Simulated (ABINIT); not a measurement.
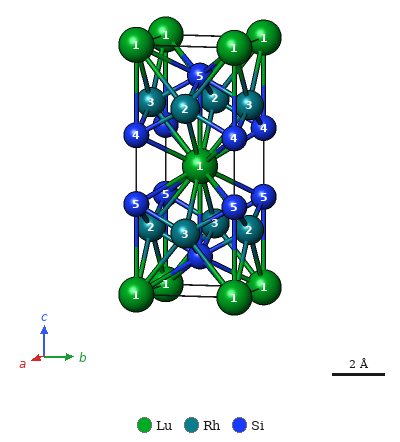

**Figure 1.** The input geometry (ball-and-stick view of the cell 2 times as large as that of the calculation, set on its symmetry axes, seen slightly off an axis; atoms are numbered from 1 in the order of the input). An atom can appear more than once, as a periodic image.

## Positron calculation, with input and output: LuRh2Si2 (part 1 of 2)

LuRh2Si2 (I4/mmm, 5 atoms in the cell), computed with Kohn-Sham DFT of a periodic cell, LDA, JTH PAW LDA v2.0, no spin polarisation (ABINIT 10.8.3).

The structure derives from an entry of the Crystallography Open Database.

**Output**
```
.Version 10.8.3 of ABINIT
 DATASET    1 : space group I4/m m m (#139); Bravais tI (body-center tetrag.)
================================================================================
 Values of the parameters that define the memory need for DATASET  1.
     intxc =       0    ionmov =       0      iscf =      17    lmnmax =      32
     lnmax =       8     mgfft =      40  mpssoang =       4    mqgrid =    3001
     natom =       5  nloc_mem =       2    nspden =       1   nspinor =       1
    nsppol =       1      nsym =      16    n1xccc =       1    ntypat =       3
    occopt =       6   xclevel =       1
       mpw =        1794          nfft =       64000          nkpt =          30
 PAW method is used; the additional fine FFT grid is defined by:
   mgfftf=        60    nfftf =    216000
================================================================================
================================================================================

 DATASET    2 : space group I4/m m m (#139); Bravais tI (body-center tetrag.)
================================================================================
 Values of the parameters that define the memory need for DATASET  2.
     intxc =       0    ionmov =       0      iscf =      17    lmnmax =      32
     lnmax =       8     mgfft =      40  mpssoang =       4    mqgrid =    3001
     natom =       5  nloc_mem =       2    nspden =       1   nspinor =       1
    nsppol =       1      nsym =      16    n1xccc =       1    ntypat =       3
    occopt =       2   xclevel =       1
       mpw =         879          nfft =       64000          nkpt =           1
 PAW method is used; the additional fine FFT grid is defined by:
   mgfftf=        60    nfftf =    216000
================================================================================
================================================================================

--------------------------------------------------------------------------------
------------- Echo of variables that govern the present computation ------------
--------------------------------------------------------------------------------
 -outvars: echo values of preprocessed input variables --------
            acell      1.0719468319E+01  1.0719468319E+01  1.0719468319E+01 Bohr
              amu      1.74967000E+02  1.02905500E+02  2.80855000E+01
             ecut      1.70000000E+01 Hartree
           getden1          0
           getden2          1
              ixc           7
      ixcpositron1          1
      ixcpositron2         11
           jdtset        1    2
           kptopt1          1
           kptopt2          0
         kptrlatt        6    0    0      0    6    0      0    0    6
          kptrlen1     4.54101188E+01
          kptrlen2     3.00000000E+01
            natom           5
            nband1         41
            nband2          1
           ndtset           2
            ngfft          40      40      40
          ngfftdg          60      60      60
             nkpt1         30
             nkpt2          1
            nline1          4
            nline2         10
           nnsclo1          0
           nnsclo2          2
            nstep          80
             nsym          16
           ntypat           3
           occopt1          6
           occopt2          2
        optforces1          2
        optforces2          0
        optstress1          1
        optstress2          0
        pawecutdg      3.40000000E+01 Hartree
         positron1          0
         positron2          1
           prtden1          1
           prtden2          0
        prtebands           0
           prteig           0
            prtwf           0
            rprim     -3.5301905390E-01  3.5301905390E-01  8.6646124850E-01
                       3.5301905390E-01 -3.5301905390E-01  8.6646124850E-01
                       3.5301905390E-01  3.5301905390E-01 -8.6646124850E-01
           shiftk1     0.00000000E+00  0.00000000E+00  0.00000000E+00
           shiftk2     5.00000000E-01  5.00000000E-01  5.00000000E-01
          spgroup         139
           toldfe1     0.00000000E+00 Hartree
           toldfe2     1.00000000E-07 Hartree
           tolvrs1     1.00000000E-10
           tolvrs2     0.00000000E+00
           tsmear1     7.34986444E-03 Hartree
           tsmear2     1.00000000E-02 Hartree
            typat      1  2  2  3  3
           useylm           1
           xangst      0.0000000000E+00  0.0000000000E+00  0.0000000000E+00
                       2.0024999985E+00 -1.3018067344E-16  2.4574999984E+00
                      -1.3018067344E-16  2.0024999985E+00  2.4574999984E+00
                       1.3677623556E-17 -5.5679550132E-17  6.2715399959E+00
                      -2.1235036331E-17 -2.5967778080E-18  3.5584599977E+00
            xcart      0.0000000000E+00  0.0000000000E+00  0.0000000000E+00
                       3.7841765642E+00 -2.4600581969E-16  4.6440019514E+00
                      -2.4600581969E-16  3.7841765642E+00  4.6440019514E+00
                       2.5846962574E-17 -1.0521910056E-16  1.1851492980E+01
                      -4.0128402939E-17 -4.9071988669E-18  6.7245148256E+00
             xred      0.0000000000E+00  0.0000000000E+00  0.0000000000E+00
                       2.5000000000E-01  7.5000000000E-01  5.0000000000E-01
                       7.5000000000E-01  2.5000000000E-01  5.0000000000E-01
                       6.3800000000E-01  6.3800000000E-01 -1.0487372437E-17
                       3.6200000000E-01  3.6200000000E-01 -5.9505153951E-18
            znucl       71.00000   45.00000   14.00000

================================================================================

 chkinp: Checking input parameters for consistency, jdtset=   1.

 chkinp: Checking input parameters for consistency, jdtset=   2.

================================================================================
== DATASET  1 ==================================================================

--- !DatasetInfo
iteration_state: {dtset: 1, }
dimensions: {natom: 5, nkpt: 30, mband: 41, nsppol: 1, nspinor: 1, nspden: 1, mpw: 1794, }
cutoff_energies: {ecut:  17.0, pawecutdg:  34.0, }
electrons: {nelect:   6.70000000E+01, charge:   0.00000000E+00, occopt:   6.00000000E+00, tsmear:   7.34986444E-03, }
meta: {optdriver: 0, ionmov: 0, optcell: 0, iscf: 17, paral_kgb: 0, }
...

 Exchange-correlation functional for the present dataset will be:
  LDA: Perdew-Wang 92 LSD fit to Ceperley-Alder data - ixc=7
  J.P.Perdew and Y.Wang, PRB 45, 13244 (1992)

 Real(R)+Recip(G) space primitive vectors, cartesian coordinates (Bohr,Bohr^-1):
 R(1)= -3.7841766  3.7841766  9.2880039  G(1)=  0.0000000  0.1321291  0.0538329
 R(2)=  3.7841766 -3.7841766  9.2880039  G(2)=  0.1321291  0.0000000  0.0538329
 R(3)=  3.7841766  3.7841766 -9.2880039  G(3)=  0.1321291  0.1321291  0.0000000
 Unit cell volume ucvol=  5.3201658E+02 bohr^3
 Angles (23,13,12)=  1.38655829E+02  1.38655829E+02  5.99000362E+01 degrees

 Coarse grid specifications (used for wave-functions):

 getcut: wavevector=  0.0000  0.0000  0.0000  ngfft=  40  40  40
         ecut(hartree)=     17.000   => boxcut(ratio)=   2.01047

 Fine grid specifications (used for densities):

 getcut: wavevector=  0.0000  0.0000  0.0000  ngfft=  60  60  60
         ecut(hartree)=     34.000   => boxcut(ratio)=   2.13361

--- Pseudopotential description ------------------------------------------------
- pspini: atom type   1  psp file is ./Lu.LDA_PW-JTH.xml
 Pseudopotential format is: paw10
 basis_size (lnmax)=  8 (lmn_size= 32), orbitals=   0   0   1   1   2   2   3   3
 Spheres core radius: rc_sph= 2.50723334
 Shapefunction is SIN type: shapef(r)=[sin(pi*r/rshp)/(pi*r/rshp)]**2
 Radius for shape functions =  2.31030136
 Compensation charge density is not taken into account in XC energy/potential

- pspini: atom type   2  psp file is ./Rh.LDA_PW-JTH.xml
 Pseudopotential format is: paw10
 basis_size (lnmax)=  6 (lmn_size= 18), orbitals=   0   0   1   1   2   2
 Spheres core radius: rc_sph= 2.21251062
 Shapefunction is SIN type: shapef(r)=[sin(pi*r/rshp)/(pi*r/rshp)]**2
 Radius for shape functions =  2.00372819
 Compensation charge density is not taken into account in XC energy/potential

- pspini: atom type   3  psp file is ./Si.LDA_PW-JTH.xml
 Pseudopotential format is: paw10
 basis_size (lnmax)=  4 (lmn_size=  8), orbitals=   0   0   1   1
 Spheres core radius: rc_sph= 1.90944987
 Shapefunction is BESSEL type: shapef(r,l)=aa(1,l)*jl(q(1,l)*r)+aa(2,l)*jl(q(2,l)*r)
 Radius for shape functions =  1.60149249
 Compensation charge density is not taken into account in XC energy/potential

   8.36563521E+03                                ecore*ucvol(ha*bohr**3)
--------------------------------------------------------------------------------

================================================================================

--- !BeginCycle
iteration_state: {dtset: 1, }
solver: {iscf: 17, nstep: 80, nline: 4, wfoptalg: 10, }
tolerances: {tolvrs: 1.00E-10, }
...

     iter   Etot(hartree)      deltaE(h)  residm     nres2
 ETOT  1  -500.44604784098    -5.004E+02 1.172E+01 2.215E+02
 ETOT  2  -510.86834270265    -1.042E+01 1.860E+00 1.049E+03
 ETOT  3  -510.20009449196     6.682E-01 2.975E+01 2.423E+02
 ETOT  4  -509.73921351902     4.609E-01 4.354E-01 2.927E+01
 ETOT  5  -509.72268298921     1.653E-02 1.262E-01 1.213E+01
 ETOT  6  -509.71830517958     4.378E-03 2.617E-02 8.561E+00
 ETOT  7  -509.70911862700     9.187E-03 1.297E-02 2.681E+00
 ETOT  8  -509.70028501804     8.834E-03 2.726E-02 3.510E-01
 ETOT  9  -509.69965010563     6.349E-04 6.843E-03 8.295E-02
 ETOT 10  -509.69929087963     3.592E-04 6.969E-03 1.884E-02
 ETOT 11  -509.69934593808    -5.506E-05 3.640E-03 3.761E-03
 ETOT 12  -509.69964812582    -3.022E-04 3.766E-03 7.716E-03
 ETOT 13  -509.69998305167    -3.349E-04 2.727E-03 2.982E-03
 ETOT 14  -509.70012426896    -1.412E-04 2.382E-03 3.851E-03
 ETOT 15  -509.70016530541    -4.104E-05 2.108E-03 4.195E-03
 ETOT 16  -509.70017050538    -5.200E-06 1.902E-03 1.655E-03
 ETOT 17  -509.70018225742    -1.175E-05 1.553E-03 4.892E-04
 ETOT 18  -509.70023865755    -5.640E-05 1.333E-03 1.133E-03
 ETOT 19  -509.70024212432    -3.467E-06 8.973E-04 2.756E-04
 ETOT 20  -509.70025759695    -1.547E-05 8.275E-04 2.334E-04
 ETOT 21  -509.70027013008    -1.253E-05 5.902E-04 2.258E-04
 ETOT 22  -509.70027239935    -2.269E-06 4.911E-04 5.313E-04
 ETOT 23  -509.70027753794    -5.139E-06 4.432E-04 8.767E-04
 ETOT 24  -509.70028189754    -4.360E-06 2.848E-04 8.550E-04
 ETOT 25  -509.70029130147    -9.404E-06 3.306E-04 6.660E-04
 ETOT 26  -509.70029393356    -2.632E-06 2.806E-04 7.079E-04
 ETOT 27  -509.70029514777    -1.214E-06 2.371E-04 7.300E-04
 ETOT 28  -509.70029607002    -9.222E-07 2.747E-04 7.622E-04
 ETOT 29  -509.70029313840     2.932E-06 1.687E-04 2.727E-04
 ETOT 30  -509.70029318305    -4.465E-08 2.714E-04 1.320E-04
 ETOT 31  -509.70029276001     4.230E-07 2.094E-04 1.169E-05
 ETOT 32  -509.70029286371    -1.037E-07 2.549E-04 1.426E-05
 ETOT 33  -509.70029289592    -3.221E-08 1.811E-04 1.252E-06
 ETOT 34  -509.70029292561    -2.969E-08 2.291E-04 1.277E-06
 ETOT 35  -509.70029297603    -5.041E-08 1.913E-04 3.464E-07
 ETOT 36  -509.70029303762    -6.159E-08 2.025E-04 6.129E-07
 ETOT 37  -509.70029306177    -2.415E-08 2.046E-04 1.090E-07
 ETOT 38  -509.70029323578    -1.740E-07 1.760E-04 5.180E-07
 ETOT 39  -509.70029327614    -4.036E-08 2.165E-04 5.061E-09
 ETOT 40  -509.70029328776    -1.161E-08 1.509E-04 4.190E-08
 ETOT 41  -509.70029329362    -5.862E-09 2.257E-04 3.368E-09
 ETOT 42  -509.70029329645    -2.830E-09 1.275E-04 3.844E-09
 ETOT 43  -509.70029329846    -2.014E-09 2.306E-04 4.883E-09
 ETOT 44  -509.70029329955    -1.090E-09 1.066E-04 1.538E-09
 ETOT 45  -509.70029330018    -6.235E-10 2.308E-04 9.571E-09
 ETOT 46  -509.70029330061    -4.359E-10 9.455E-05 4.715E-09
 ETOT 47  -509.70029330086    -2.447E-10 2.262E-04 1.302E-08
 ETOT 48  -509.70029330103    -1.745E-10 9.174E-05 7.993E-09
 ETOT 49  -509.70029330112    -8.743E-11 2.172E-04 5.820E-09
 ETOT 50  -509.70029330119    -7.259E-11 8.720E-05 3.738E-09
 ETOT 51  -509.70029330124    -4.849E-11 2.046E-04 3.954E-09
 ETOT 52  -509.70029330127    -2.569E-11 8.130E-05 4.889E-09
 ETOT 53  -509.70029330129    -2.268E-11 1.892E-04 3.375E-09
 ETOT 54  -509.70029330130    -7.276E-12 7.444E-05 1.060E-09
 ETOT 55  -509.70029330131    -1.700E-11 1.720E-04 2.382E-10
 ETOT 56  -509.70029330132    -1.091E-11 7.232E-05 9.835E-11

 At SCF step   56       nres2   =  9.83E-11 < tolvrs=  1.00E-10 =>converged.

 Cartesian components of stress tensor (hartree/bohr^3)
  sigma(1 1)= -7.73877392E-05  sigma(3 2)=  0.00000000E+00
  sigma(2 2)= -7.73877392E-05  sigma(3 1)=  0.00000000E+00
  sigma(3 3)= -4.37515942E-05  sigma(2 1)=  0.00000000E+00

--- !ResultsGS
iteration_state: {dtset: 1, }
comment   : Summary of ground state results
lattice_vectors:
- [ -3.7841766,   3.7841766,   9.2880039, ]
- [  3.7841766,  -3.7841766,   9.2880039, ]
- [  3.7841766,   3.7841766,  -9.2880039, ]
lattice_lengths: [  10.71947,   10.71947,   10.71947, ]
lattice_angles: [138.656, 138.656,  59.900, ] # degrees, (23, 13, 12)
lattice_volume:   5.3201658E+02
convergence: {deltae: -1.091E-11, res2:  9.835E-11, residm:  7.232E-05, diffor: null, }
etotal    :  -5.09700293E+02
entropy   :   0.00000000E+00
fermie    :   4.28157461E-01
cartesian_stress_tensor: # hartree/bohr^3
- [ -7.73877392E-05,   0.00000000E+00,   0.00000000E+00, ]
- [  0.00000000E+00,  -7.73877392E-05,   0.00000000E+00, ]
- [  0.00000000E+00,   0.00000000E+00,  -4.37515942E-05, ]
pressure_GPa:   1.9470E+00
xred      :
- [  0.0000E+00,   0.0000E+00,   0.0000E+00, Lu]
- [  2.5000E-01,   7.5000E-01,   5.0000E-01, Rh]
- [  7.5000E-01,   2.5000E-01,   5.0000E-01, Rh]
- [  6.3800E-01,   6.3800E-01,  -1.0487E-17, Si]
- [  3.6200E-01,   3.6200E-01,  -5.9505E-18, Si]
cartesian_forces: # hartree/bohr
- [  6.25543529E-31,  -1.25106926E-31,   3.39733236E-31, ]
- [  1.45939564E-30,   4.87800575E-30,   1.69866618E-30, ]
- [ -1.66754978E-30,  -2.83512629E-30,  -1.35893294E-30, ]
- [  2.08270880E-17,   6.94930024E-18,  -5.97731325E-02, ]
- [ -2.08270880E-17,  -6.94930024E-18,   5.97731325E-02, ]
force_length_stats: {min:   7.22755229E-31, max:   5.97731325E-02, mean:   2.39092530E-02, }
...

 Integrated electronic density in atomic spheres:
 ------------------------------------------------
 Atom  Sphere_radius  Integrated_density
    1        2.50723         22.66218108
    2        2.21251         15.11707788
    3        2.21251         15.11707788
    4        1.90945          1.64135845
    5        1.90945          1.64135845

================================================================================

 ----iterations are completed or convergence reached----

 Mean square residual over all n,k,spin=   19.142E-08; max=  72.320E-06
 reduced coordinates (array xred) for    5 atoms
       0.000000000000      0.000000000000      0.000000000000
       0.250000000000      0.750000000000      0.500000000000
       0.750000000000      0.250000000000      0.500000000000
       0.638000000000      0.638000000000     -0.000000000000
       0.362000000000      0.362000000000     -0.000000000000
 rms dE/dt=  3.5112E-01; max dE/dt=  5.5517E-01; dE/dt below (all hartree)
    1      -0.000000000000     -0.000000000000     -0.000000000000
    2      -0.000000000000      0.000000000000     -0.000000000000
    3       0.000000000000      0.000000000000      0.000000000000
    4       0.555173088199      0.555173088199     -0.555173088199
    5      -0.555173088199     -0.555173088199      0.555173088199

 cartesian coordinates (angstrom) at end:
    1      0.00000000000000     0.00000000000000     0.00000000000000
    2      2.00249999845664    -0.00000000000000     2.45749999839313
    3     -0.00000000000000     2.00249999845664     2.45749999839313
    4      0.00000000000000    -0.00000000000000     6.27153999589926
    5     -0.00000000000000    -0.00000000000000     3.55845999767325
```

Timing: the ABINIT run behind this (5 atoms in its input) took 9.3 min of wall time on one thread of Arm Neoverse V1. The command was `abinit run.abi > log 2>&1`. The host was shared, so the time is rough.
